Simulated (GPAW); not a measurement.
# Magnetic state of Li2CoCl4 from several starts

Aim: find out whether Li2CoCl4 carries moments, and which collinear order costs least.

Calculated with GPAW 26.7.0; PBE with U = 3.5 eV on Co d; plane waves with GPAW's PAW setups, scalar-relativistic.

## 1. The structure

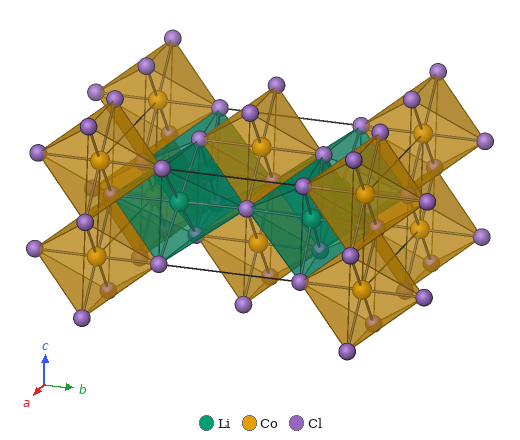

The cell as given, from a free direction (lithium teal, cobalt orange, chlorine purple). This picture shows the conventional cell, with its axes. Some periodic images of atoms are drawn too.

Structure file:

```cif
data_structure
_symmetry_space_group_name_H-M 'Cmmm'
_symmetry_Int_Tables_number 65
_cell_length_a 7.2384
_cell_length_b 9.8311
_cell_length_c 3.5895
_cell_angle_alpha 90.000
_cell_angle_beta 90.000
_cell_angle_gamma 90.000
_cell_volume 255.44
loop_
_atom_site_label
_atom_site_type_symbol
_atom_site_symmetry_multiplicity
_atom_site_Wyckoff_symbol
_atom_site_fract_x
_atom_site_fract_y
_atom_site_fract_z
_atom_site_occupancy
Li1 Li 4 f 0.25000 0.75000 0.50000 1
Co1 Co 2 a 0.00000 0.00000 0.00000 1
Cl1 Cl 4 h 0.77130 0.00000 0.50000 1
Cl2 Cl 4 i 0.50000 0.73353 0.00000 1
```

The cell comes from a database of computed structures and need not be the stable phase.

## 2. Start 1: ferro +

Parallel moments need no larger cell; this start tests for a ferromagnetic state only. A Hubbard U of customary size acts on the open shell; it was not fitted to this crystal.

order1.py

```python
import json
import numpy as np
from ase import Atoms
from ase.parallel import paropen, parprint
from gpaw import GPAW

atoms = Atoms(['Li', 'Li', 'Co', 'Cl', 'Cl', 'Cl', 'Cl'],
    cell=[[3.61922174, -4.91556789, 0.0],
         [3.61922174, 4.91556789, 0.0],
         [0.0, 0.0, 3.58948008]],
    scaled_positions=[[0.5, 0.0, 0.5],
         [0.0, 0.5, 0.5],
         [0.0, 0.0, 0.0],
         [0.77130017, 0.77130017, 0.5],
         [0.7664696, 0.2335304, 0.0],
         [0.22869983, 0.22869983, 0.5],
         [0.2335304, 0.7664696, 0.0]],
    pbc=True,
    magmoms=[0.0, 0.0, 3.0, 0.0, 0.0, 0.0, 0.0])
atoms.calc = GPAW(mode={'name': 'pw', 'ecut': 700},
    xc='PBE',
    kpts={'size': (6, 6, 6), 'gamma': True},
    occupations={'name': 'fermi-dirac', 'width': 0.05},
    convergence={'density': 1e-05, 'energy': 1e-05},
    maxiter=200,
    setups={'Co': ':d,3.5'},
    symmetry={'tolerance': 1e-4},
    txt='order1.txt')
e = atoms.get_potential_energy(force_consistent=True)
res = {'free_energy': e, 'energy_sigma0': atoms.get_potential_energy(), 'fermi_energy': atoms.calc.get_fermi_level()}
res['moments'] = atoms.get_magnetic_moments().tolist()
res['total'] = atoms.get_magnetic_moment()
parprint('site moments (muB):', np.round(res['moments'], 3))
parprint(f"total moment: {res['total']:.3f} muB")
parprint(f'free energy: {e:.6f} eV')
atoms.calc.write('order1.gpw')
with paropen('results.json', 'w') as f:
    json.dump(res, f)
```

Started as:

```sh
$ OMP_NUM_THREADS=1 mpirun -n 4 gpaw python order1.py > order1.log
```

Numbers of over 12 decimals in the logs are rounded to 6 here.

The program printed:

```text
site moments (muB): [-0.    -0.     2.596  0.058  0.019  0.058  0.019]
total moment: 3.000 muB
free energy: -27.397455 eV

--- order1.txt ---
Input parameters:
  mode=PW(ecut=700),
  convergence={'density': 1e-05, 'energy': 1e-05},
  kpts=MonkhorstPack(size=(6, 6, 6), gamma=True),
  maxiter=200,
  occupations=Occupations(name='fermi-dirac', width=0.05),
  setups={'Co': ':d,3.5'},
  symmetry=Symmetry(tolerance=0.0001),
  xc=XC(name='PBE')

Diagonalizing LCAO Hamiltonian
Converting LCAO to pw mode

               Li
             Cl        Cl
                    Cl
            Li
         Co
                Cl

Atoms  # Å, Bohr magnetons
|   | symbol |        x |         y |        z |    initial magnetic moments |
|---|--------|----------|-----------|----------|-----------------------------|
| 0 |     Li | 1.809611 | -2.457784 | 1.794740 | ( 0.0000,  0.0000,  0.0000) |
| 1 |     Li | 1.809611 |  2.457784 | 1.794740 | ( 0.0000,  0.0000,  0.0000) |
| 2 |     Co | 0.000000 |  0.000000 | 0.000000 | ( 0.0000,  0.0000,  3.0000) |
| 3 |     Cl | 5.583013 |  0.000000 | 1.794740 | ( 0.0000,  0.0000,  0.0000) |
| 4 |     Cl | 3.619222 | -2.619699 | 0.000000 | ( 0.0000,  0.0000,  0.0000) |
| 5 |     Cl | 1.655431 |  0.000000 | 1.794740 | ( 0.0000,  0.0000,  0.0000) |
| 6 |     Cl | 3.619222 |  2.619699 | 0.000000 | ( 0.0000,  0.0000,  0.0000) |

Unit cell  # Å
| periodic |        x |         y |        z |  lengths |     angles |
|----------|----------|-----------|----------|----------|------------|
|      yes | 3.619222 | -4.915568 | 0.000000 | 6.104226 |  90.000000 |
|      yes | 3.619222 |  4.915568 | 0.000000 | 6.104226 |  90.000000 |
|      yes | 0.000000 |  0.000000 | 3.589480 | 3.589480 | 107.273245 |

Number of symmetries: 8

BZ-sampling:
  Number of BZ points: 216
  Number of IBZ points: 52

  Monkhorst-Pack size: [6, 6, 6]
  Monkhorst-Pack shift: [0.083333, 0.083333, 0.083333]

K-points  # in reciprocal-cell coordinates
|     |                                coordinates |     weight |
|-----|--------------------------------------------|------------|
|   0 | (  0.00000000,   0.00000000,   0.00000000) | 0.00462963 |
|   1 | (  0.00000000,   0.00000000,   0.16666667) | 0.00925926 |
|   2 | (  0.00000000,   0.00000000,   0.33333333) | 0.00925926 |
|   3 | (  0.00000000,   0.00000000,   0.50000000) | 0.00462963 |
|   4 | (  0.16666667,  -0.16666667,   0.00000000) | 0.00925926 |
|   5 | (  0.16666667,  -0.16666667,   0.16666667) | 0.01851852 |
|   6 | (  0.16666667,  -0.16666667,   0.33333333) | 0.01851852 |
|   7 | (  0.16666667,  -0.16666667,   0.50000000) | 0.00925926 |
|   8 | (  0.16666667,   0.00000000,   0.00000000) | 0.01851852 |
|   9 | (  0.16666667,   0.00000000,   0.16666667) | 0.03703704 |
| ... |                                            |            |
|  51 | (  0.50000000,   0.50000000,   0.50000000) | 0.00462963 |

Plane wave coefficients: 5402
Cutoff: 700.0 eV

Spin-components: 2 (collinear spins)
Bands:           30
Projectors:      32
Spin-degeneracy: 1
Datatype:        complex128

Parallelization:
  kpt:    4
  domain: 1
  band:   1

Density:
  Valence electrons: 39.0
  Components: 2
  Grid points: [40 40 24]
  Charge: 0.0  # |e|

Potential:
  Grid points: [40 40 24]

species:
  Li:
    name:    Lithium
    Z:       3.0
    valence: 1
    core:    2
    charge:  0.0  # [|e|]
    compensation charges:
      type: gauss
      rc: 0.33  # [Å]
      lmax: 2
    cutoffs:
      filter: 1.91  # [Å]
      core: 2.55  # [Å]
    projectors
    | kind |    occ | energy [eV] | rcut [Å] |
    |------|--------|-------------|----------|
    |   2s |  1.000 |      -2.874 |    1.058 |
    |   2p |  0.000 |      -1.090 |    1.058 |
    |    s |        |      24.337 |    1.058 |

    Using partial waves for Li as LCAO basis

  Co:
    name:    Cobalt
    Z:       27.0
    valence: 9
    core:    18
    charge:  0.0  # [|e|]
    Hubbard: {U: 3.5,  # eV
              l: 2,
              scale: True}
    compensation charges:
      type: gauss
      rc: 0.32  # [Å]
      lmax: 2
    cutoffs:
      filter: 1.87  # [Å]
      core: 2.55  # [Å]
    projectors
    | kind |    occ | energy [eV] | rcut [Å] |
    |------|--------|-------------|----------|
    |   4s |  2.000 |      -5.469 |    1.005 |
    |   4p |  0.000 |      -1.277 |    1.058 |
    |   3d |  7.000 |      -8.205 |    1.005 |
    |    s |        |      21.742 |    1.005 |
    |    p |        |      25.934 |    1.058 |
    |    d |        |      19.007 |    1.005 |

    Using partial waves for Co as LCAO basis

  Cl:
    name:    Chlorine
    Z:       17.0
    valence: 7
    core:    10
    charge:  0.0  # [|e|]
    compensation charges:
      type: gauss
      rc: 0.25  # [Å]
      lmax: 2
    cutoffs:
      filter: 1.40  # [Å]
      core: 1.49  # [Å]
    projectors
    | kind |    occ | energy [eV] | rcut [Å] |
    |------|--------|-------------|----------|
    |   3s |  2.000 |     -20.689 |    0.794 |
    |   3p |  5.000 |      -8.594 |    0.794 |
    |    s |        |       6.523 |    0.794 |
    |    p |        |      18.617 |    0.794 |
    |    d |        |       0.000 |    0.794 |

    Using partial waves for Cl as LCAO basis

Reference energy: -88528.083129  # eV

eigensolver:
  PPCG
  Converge bands: occupied
  niter=2

density mixing:
  MSR1-Mixer
  Pratt-step length: 0.05
  Maximum mixing coefficient: 0.75
  Old densities: 10
  SVD Regularization: 0.005
  Good broyden scale: 1.0
  Trust region scale: 1.0
  Backstep threshold: 4.0
  History deletion threshold: 6.0
  Fourier metric: weight=20.0, sigma=0.015

occupation numbers:
  Fermi-Dirac:
    width: 0.0500  # eV

poisson solver:
  ecut: 5600.0  # eV

xc functional:
  name: PBE with 2 nearest neighbor stencil

convergence criteria:
- Maximum integral of absolute [dens]ity change: 1e-05 electrons / valence electron
- Maximum [total energy] change in last 3 cyles: 1e-05 eV / valence electron
- Maximum integral of absolute [eigenst]ate change: 4e-08 eV^2 / valence electron
maximum number of iterations: 200

SCF iterations
|iter     |      energy | eigst |  dens |  magmom |
|---------|-------------|-------|-------|---------|
|iter:   1|       0s |  -25.751720 | -0.01 |       |  +3.0062|
|iter:   2|      13s |  -25.829372 | -1.41 | -1.13 |  +3.0058|
|iter:   3|      27s |  -26.576034 | -1.85 | -1.16 |  +3.0020|
|iter:   4|      42s |  -27.006144 | -2.03 | -1.52 |  +3.0004|
|iter:   5|      56s |  -27.278128 | -1.88 | -1.71 |  +3.0001|
|iter:   6|      72s |  -27.378110 | -2.35 | -1.98 |  +2.9996|
|iter:   7|      88s |  -27.386988 | -3.09 | -2.12 |  +3.0000|
|iter:   8|     102s |  -27.397263 | -4.01 | -2.59 |  +3.0000|
|iter:   9|     115s |  -27.397413 | -4.81 | -3.29 |  +3.0000|
|iter:  10|     128s |  -27.397442c| -6.16 | -3.55 |  +3.0000|
|iter:  11|     141s |  -27.397454c| -6.84 | -3.91 |  +3.0000|
|iter:  12|     148s |  -27.397454c| -7.53c| -4.63 |  +3.0000|
|iter:  13|     154s |  -27.397455c| -7.98c| -5.12c|  +3.0000|

Converged in 13 steps
Energy contributions relative to reference atoms: (reference = -88528.083129)

Energy contributions:
  Kinetic:          61.231317
  Coulomb:         -54.732486
  Zero:              0.041128
  External:          0.000000
  Xc:              -33.937414
  Entropy:          -0.000000
  Spinorbit:         0.000000
  ----------------------------
  Free energy:     -27.397455
  Extrapolated:    -27.397455

dipole moment: (-23.394420, -0.000000, -36.420536)  # |e|*Ang

Total magnetic moment: (0.000000, 0.000000, 3.000000)

Local magnetic moments
|        x |        y |         z |
|----------|----------|-----------|
| 0.000000 | 0.000000 | -0.000453 |  # Li   0
| 0.000000 | 0.000000 | -0.000453 |  # Li   1
| 0.000000 | 0.000000 |  2.596020 |  # Co   2
| 0.000000 | 0.000000 |  0.058351 |  # Cl   3
| 0.000000 | 0.000000 |  0.019287 |  # Cl   4
| 0.000000 | 0.000000 |  0.058351 |  # Cl   5
| 0.000000 | 0.000000 |  0.019287 |  # Cl   6

Fermi level: 3.472
Eigenvalues  # (at kpt = [0.000, 0.000, 0.000])
| band index |      eig [eV] | occ [0-1] |      eig [eV] | occ [0-1] |
|------------|---------------|-----------|---------------|-----------|
|          0 |       -12.633 |     1.000 |       -12.539 |     1.000 |
|        ... |               |           |               |           |
|         12 |         0.069 |     1.000 |         1.138 |     1.000 |
|         13 |         0.207 |     1.000 |         1.293 |     1.000 |
|         14 |         1.151 |     1.000 |         1.399 |     1.000 |
|         15 |         1.230 |     1.000 |         1.411 |     1.000 |
|         16 |         1.327 |     1.000 |         1.644 |     1.000 |
|         17 |         1.331 |     1.000 |         2.016 |     1.000 |
|         18 |         1.442 |     1.000 |         4.535 |     0.000 |
|         19 |         1.753 |     1.000 |         5.474 |     0.000 |
|         20 |         2.431 |     1.000 |         6.952 |     0.000 |
|         21 |         7.383 |     0.000 |         7.766 |     0.000 |
|         22 |         8.471 |     0.000 |         8.484 |     0.000 |
|         23 |         8.593 |     0.000 |         8.753 |     0.000 |
|         24 |         8.776 |     0.000 |         8.894 |     0.000 |
|         25 |         9.934 |     0.000 |        10.406 |     0.000 |
|         26 |        10.781 |     0.000 |        10.785 |     0.000 |
|        ... |               |           |               |           |
|         29 |        12.171 |     0.000 |        12.270 |     0.000 |

Gap: 2.059 eV
Transition (v -> c):
  (s=0, k=51, n=20, [0.50, 0.50, 0.50]) -> (s=1, k=0, n=18, [0.00, 0.00, 0.00])
Direct/indirect transitions are different
Direct gap: 2.105 eV
Transition at: (s=0->1, k=0, n=20, [0.00, 0.00, 0.00])
```

The job ended after 3 min (4 MPI ranks of Intel Xeon Platinum 8175M at 2.50GHz (Skylake/Cascade Lake), shared host; peak memory 1.3 GiB).

Spin moment in the augmentation sphere by atom:

```
atom  spin moment in the augmentation sphere (μB)
 Li1                                         0.00
 Li2                                         0.00
 Co3                                         2.60
 Cl4                                         0.06
 Cl5                                         0.02
 Cl6                                         0.06
 Cl7                                         0.02
```

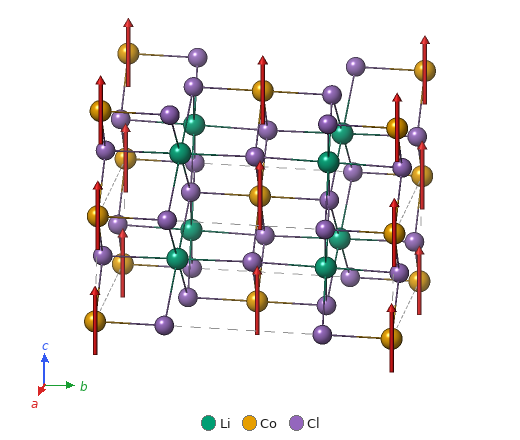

Spin moment in the augmentation sphere as arrows, the longest 2.60 μB. Up and down stand for the sign. Arrows give size and sign along the axis of quantisation, drawn up and down the page. 1×1×2 conventional cells are drawn. Some periodic images of atoms are drawn too.

Read from the output:

```yaml
magnetization: 3 μB
final_state: ferromagnetic
```

After 13 cycles the largest moment stands at 2.60 μB.

(Continued in part 2 of 3.)

[Logs and program files are shortened in this print: banners, set-up blocks, solver, clock and traceback lines can be left out without a mark of their own.]

[Logs are printed without paths, hosts, clocks, repeated set-up lines and the standing remarks that a program may print on its own settings, such as how far it seeks lower states.]

[Hosts, paths, dates, database ids (printed as entryN), source tags and the programs' standing remarks are cut or masked in the printed files.]

[Where a cell is said to come from a database of computed structures, the database is the Materials Project.]
